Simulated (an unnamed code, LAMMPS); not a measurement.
**What do other settings change for liquid (Na,Li,Rb)(Br,I) at 900 K (66 atoms)?**

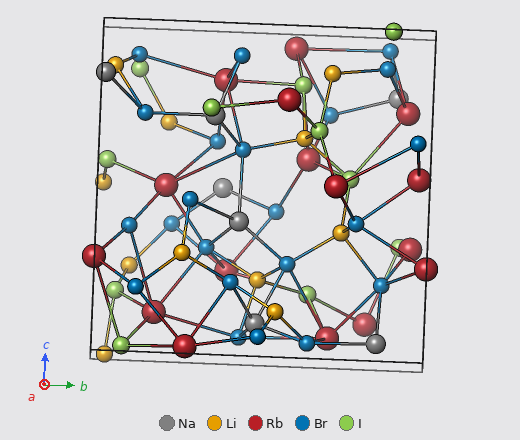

The cell (sodium grey, lithium orange, rubidium red, bromine blue, iodine green). Bonds to atoms that aren't drawn are left out. Some periodic images of atoms are drawn too.

Density of this cell: 2.81 g/cm³. The cell holds 66 atoms: 7 Na, 11 Li, 15 Rb, 22 Br and 11 I. Its edges and angles: a = 14.025 Å, b = 14.025 Å, c = 14.025 Å, α = 90.0°, β = 90.0°, γ = 90.0°. 66 atoms (7 Na, 11 Li, 15 Rb, 22 Br, 11 I) placed at random at 2.81 g/cm³, melted at 1800 K for 10 ps at fixed volume with the Lennard-Jones and Coulomb ion parameters for SPC/E (Joung and Cheatham, J. Phys. Chem. B 112, 9020 (2008)), full charges. Snapshot at the end of a hold of 20 ps at 900 K and fixed volume.

Geometry: as built.

Reference run: Kohn-Sham DFT, PBE, PAW (set soft_2, large core), plane waves (unnamed code), cutoff 420 eV, Γ point, fixed occupations.

```
r.m.s. force component                           : 0.2896 eV/Å
pressure                                         : 0.228 GPa
gap (highest filled to lowest empty level) : 3.056 eV
SCF cycles                                       : 10
time                                             : 21 s on 8 threads of Intel Xeon Platinum 8175M at 2.50GHz (Skylake/Cascade Lake), shared host
```

Variants, in no order:
A. norm-conserving potentials (1197 eV)
B. support functions medium
C. r2SCAN+rVV10 (small core, 500 eV)

**Question.** Rank the variants by how far their forces lie from the reference's, least first.

B, A, C.

| variant | Δ force, r.m.s. (meV/Å) | share of r.m.s. force (%) |
| --- | --- | --- |
| B. support functions medium | 0.114 | 0.0395 |
| A. norm-conserving potentials (1197 eV) | 0.882 | 0.304 |
| C. r2SCAN+rVV10 (small core, 500 eV) | 21.9 | 7.55 |

[Logs are printed without paths, hosts, clocks, repeated set-up lines and the standing remarks that a program may print on its own settings, such as how far it seeks lower states.]

[Hosts, paths, dates, database ids (printed as entryN), source tags and the programs' standing remarks are cut or masked in the printed files.]
